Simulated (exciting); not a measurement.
# Core excitons at the S K edge of RbScS2

Wanted: the near-edge spectrum and the bound core excitons at the S K edge of RbScS2.

Method: X-ray absorption, core-level Bethe-Salpeter equation, exchange and statically screened direct term, Tamm-Dancoff, all-electron LAPW+lo PBEsol, in exciting sodium.

**1. Starting point**

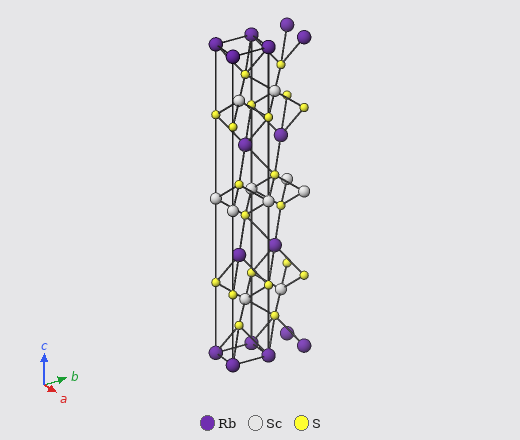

Start, viewed slightly off an axis; rubidium purple, scandium white, sulfur yellow. 1×2×1 cells are drawn. This picture shows the conventional cell, with its axes. Bonds to atoms that aren't drawn are left out. Some periodic images of atoms are drawn too.

Structure file:

```cif
data_structure
_symmetry_space_group_name_H-M 'P 1'
_symmetry_Int_Tables_number 1
_cell_length_a 7.8691
_cell_length_b 7.8691
_cell_length_c 7.8691
_cell_angle_alpha 28.169
_cell_angle_beta 28.169
_cell_angle_gamma 28.169
_cell_volume 95.93
loop_
_atom_site_label
_atom_site_type_symbol
_atom_site_fract_x
_atom_site_fract_y
_atom_site_fract_z
_atom_site_occupancy
Rb1 Rb 0.00000 0.00000 0.00000 1
Sc2 Sc 0.50000 0.50000 0.50000 1
S3 S 0.77189 0.77189 0.77189 1
S4 S 0.22811 0.22811 0.22811 1
```

Differences between curves are given as r.m.s. difference over r.m.s. height.

**2. The self-consistent potential**

The species files are the program's own, with muffin-tin radii set in the input.

input.xml reads:

```
<input>
  <title>RbScS2</title>
  <structure speciespath="." autormt="false" epslat="1.0e-5">
    <crystal>
      <basevect>3.6187310417 2.0892753411 14.2712116906</basevect>
      <basevect>-3.6187310417 2.0892753411 14.2712116906</basevect>
      <basevect>0.0000000000 -4.1785506821 14.2712116906</basevect>
    </crystal>
    <species speciesfile="Rb.xml" rmt="2.464">
      <atom coord="0.0000000000 0.0000000000 0.0000000000"/>
    </species>
    <species speciesfile="Sc.xml" rmt="2.300">
      <atom coord="0.5000000000 0.5000000000 0.5000000000"/>
    </species>
    <species speciesfile="S.xml" rmt="2.300">
      <atom coord="0.7718900000 0.7718900000 0.7718900000"/>
      <atom coord="0.2281100000 0.2281100000 0.2281100000"/>
    </species>
  </structure>
  <groundstate do="fromscratch" xctype="GGA_PBE_SOL" ngridk="3 3 3" rgkmax="7" gmaxvr="14" nempty="8" swidth="0.001" maxscl="100" epsengy="1e-5"/>
</input>
```

The run is started by

```
$ OMP_NUM_THREADS=1 mpirun -n 2 exciting
```

Output:

```text
EXCITING SODIUM started
********************************************************************************
* Ground-state run starting from atomic densities                              *
********************************************************************************
+ Starting initialization                                                      +
 Lattice vectors (cartesian) :
      3.6187310417      2.0892753411     14.2712116906
     -3.6187310417      2.0892753411     14.2712116906
      0.0000000000     -4.1785506821     14.2712116906
 Reciprocal lattice vectors (cartesian) :
      0.8681475958      0.5012252481      0.1467566418
     -0.8681475958      0.5012252481      0.1467566418
      0.0000000000     -1.0024504962      0.1467566418
 Unit cell volume                           :     647.3871621027
 Brillouin zone volume                      :       0.3831559042
 Species :    1 (Rb)
     parameters loaded from                 :    Rb.xml
     name                                   :    rubidium
     nuclear charge                         :     -37.00000000
     electronic charge                      :      37.00000000
     atomic mass                            :  155798.26850000
     muffin-tin radius                      :       2.46400000
     # of radial points in muffin-tin       :     400
     atomic positions (lattice) :
       1 :   0.00000000  0.00000000  0.00000000
 Species :    2 (Sc)
     parameters loaded from                 :    Sc.xml
     name                                   :    scandium
     nuclear charge                         :     -21.00000000
     electronic charge                      :      21.00000000
     atomic mass                            :   81949.61067000
     muffin-tin radius                      :       2.30000000
     # of radial points in muffin-tin       :     350
     atomic positions (lattice) :
       1 :   0.50000000  0.50000000  0.50000000
 Species :    3 (S)
     parameters loaded from                 :    S.xml
     name                                   :    sulphur
     nuclear charge                         :     -16.00000000
     electronic charge                      :      16.00000000
     atomic mass                            :   58452.74216000
     muffin-tin radius                      :       2.30000000
     # of radial points in muffin-tin       :     300
     atomic positions (lattice) :
       1 :   0.77189000  0.77189000  0.77189000
       2 :   0.22811000  0.22811000  0.22811000
 Total number of atoms per unit cell        :       4
 Spin treatment                             :    spin-unpolarised
 Number of Bravais lattice symmetries       :      12
 Number of crystal symmetries               :      12
 k-point grid                               :       3    3    3
 Total number of k-points                   :       6
 k-point set is reduced with crystal symmetries
 R^MT_min * |G+k|_max (rgkmax)              :       7.00000000
 Species with R^MT_min                      :       2 (Sc)
 Maximum |G+k| for APW functions            :       3.04347826
 Maximum |G| for potential and density      :      14.00000000
 G-vector grid sizes                        :      72    72    72
 Total number of G-vectors                  :   29925
 Maximum angular momentum used for
     APW functions                          :       8
     computing H and O matrix elements      :       8
     potential and density                  :       8
     inner part of muffin-tin               :       2
 Total nuclear charge                       :     -90.00000000
 Total electronic charge                    :      90.00000000
 Total core charge                          :      58.00000000
 Total valence charge                       :      32.00000000
 Number of empty states                     :       8
 Total number of valence states             :      25
 Maximum Hamiltonian size                   :     352
 Maximum number of plane-waves              :     323
 Total number of local-orbitals             :      29
 Exchange-correlation type                  :      22
     PBEsol, Phys. Rev. Lett. 100, 136406 (2008)
     Generalised gradient approximation (GGA)
 Smearing scheme                            :    Gaussian
 Smearing width                             :       0.00100000
 Using multisecant Broyden potential mixing
+ Ending initialization                                                        +
********************************************************************************
* Groundstate module started                                                   *
********************************************************************************
 Output level for this task is set to normal
+ Self-consistent loop started                                                 +
 Density and potential initialised from atomic data
+ SCF iteration number :    1                                                  +
 Total energy                               :     -4539.09402607
 _______________________________________________________________
 Fermi energy                               :         0.14993317
 Kinetic energy                             :      4635.99775697
 Coulomb energy                             :     -8987.77038316
 Exchange energy                            :      -182.76061322
 Correlation energy                         :        -4.56078665
 DOS at Fermi energy (states/Ha/cell)       :         0.00000000
 Electron charges :
     core                                   :        58.00000000
     core leakage                           :         0.00027439
     valence                                :        32.00000000
     interstitial                           :         5.90675812
     charge in muffin-tin spheres :
                  atom     1    Rb          :        35.12367432
                  atom     2    Sc          :        18.60181666
                  atom     3     S          :        15.18387545
                  atom     4     S          :        15.18387545
     total charge in muffin-tins            :        84.09324188
     total charge                           :        90.00000000
 Estimated fundamental gap                  :         0.11425970
        valence-band maximum at    1      0.0000  0.0000  0.0000
     conduction-band minimum at    6      0.6667  0.3333  0.3333
[... further iterations ...]
| Convergence targets achieved. Performing final SCF iteration                 +
 Total energy                               :     -4540.35065606
 _______________________________________________________________
 Fermi energy                               :         0.17111345
 Kinetic energy                             :      4634.28398798
 Coulomb energy                             :     -8987.38519639
 Exchange energy                            :      -182.68360075
 Correlation energy                         :        -4.56584691
 DOS at Fermi energy (states/Ha/cell)       :         0.00000000
 Electron charges :
     core                                   :        58.00000000
     core leakage                           :         0.00027204
     valence                                :        32.00000000
     interstitial                           :         6.18889813
     charge in muffin-tin spheres :
                  atom     1    Rb          :        35.20752813
                  atom     2    Sc          :        18.87244778
                  atom     3     S          :        14.86556298
                  atom     4     S          :        14.86556298
     total charge in muffin-tins            :        83.81110187
     total charge                           :        90.00000000
 Estimated fundamental gap                  :         0.06697160
        valence-band maximum at    1      0.0000  0.0000  0.0000
     conduction-band minimum at    6      0.6667  0.3333  0.3333
+ Self-consistent loop stopped                                                 +
 STATE.OUT is written
********************************************************************************
* Groundstate module stopped                                                   *
********************************************************************************
 Total time spent (seconds)                 :        31.22
- CAUTION! Warnings have been written in file WARNING.OUT !                    -
| EXCITING SODIUM stopped                                                      =
```

Elapsed: 33 s, on 2 MPI ranks of Arm Neoverse V2, shared host.

The warnings file holds hints only, no warning.

The mesh shows a gap of 1.82 eV. Core levels (Dirac, from the valence top):

| atom | level | energy (eV) |
| --- | --- | --- |
| S | 1s1/2 | -2393.6 |
| S | 2s1/2 | -203.5 |
| S | 2p1/2 | -149.4 |
| S | 2p3/2 | -148.2 |

**3. A richer basis for the empty states**

Each species file gets more local orbitals, built from u and its energy derivative at 0.15 Ha and u at 0.9 Ha.

input.xml is that of step 2.

SPECIES.xml, added lines reads:

```
<lo l="L">  <!-- L = 0, 1, 2 -->
  <wf matchingOrder="0" trialEnergy="0.1500" searchE="false"/>
  <wf matchingOrder="1" trialEnergy="0.1500" searchE="false"/>
  <wf matchingOrder="0" trialEnergy="0.9000" searchE="false"/>
</lo>
```

The run is started by

```
$ OMP_NUM_THREADS=1 mpirun -n 2 exciting
```

Output:

```text
EXCITING SODIUM started
********************************************************************************
* Ground-state run starting from atomic densities                              *
********************************************************************************
+ Starting initialization                                                      +
[... lattice and species ...]
 Spin treatment                             :    spin-unpolarised
 Number of Bravais lattice symmetries       :      12
[...]
+ Self-consistent loop stopped                                                 +
 STATE.OUT is written
********************************************************************************
* Groundstate module stopped                                                   *
********************************************************************************
 Total time spent (seconds)                 :        33.27
- CAUTION! Warnings have been written in file WARNING.OUT !                    -
| EXCITING SODIUM stopped                                                      =
[key lines of the parts left out:]
Total energy                               :     -4540.35139413
Fermi energy                               :         0.17142264
```

Run time: 34 s. Hardware: 2 MPI ranks.

Against the first ground state the total energy moves by -5 meV an atom and the gap by 0.00 eV.

(Continued in part 2 of 3.)

[Banner, clock and machine lines of the logs are left out without a mark of their own.]

[Logs are printed without paths, hosts, clocks, repeated set-up lines and the standing remarks that a program may print on its own settings, such as how far it seeks lower states.]

[Hosts, paths, dates, database ids (printed as entryN), source tags and the programs' standing remarks are cut or masked in the printed files.]
